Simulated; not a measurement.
# Relaxation around an O vacancy in Ga₂O₃

An O vacancy in Ga₂O₃, a crystal with space group R3̄c: neutral, in a supercell of 79 atoms. The atoms were relaxed with PBEsol.

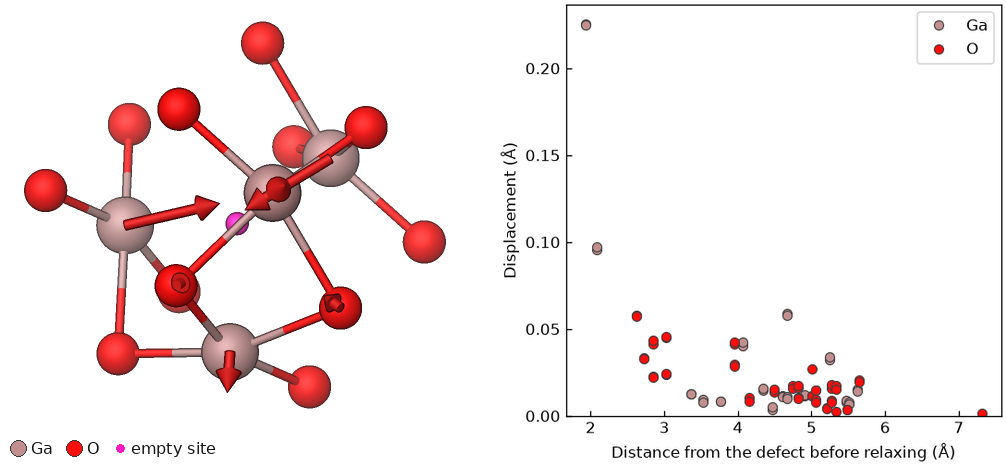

Left: the surroundings of the defect before relaxing, with arrows 7 times as long as the displacements. Right: how far each atom moves.

The nearest neighbours of the empty site are four Ga. Some of them move toward it and others away: Ga from 1.93–2.08 Å to 1.71–2.17 Å. The largest displacement is 0.23 Å; beyond 5.0 Å, half the shortest distance between a defect and its periodic image, no atom moves by more than 0.04 Å.

The run (relaxation of atoms, PBEsol, Ga32O47, 79 atoms, k-mesh 1×1×1, cutoff 420 eV) took 2.6 min on 4 threads of Arm Neoverse V1, shared host.
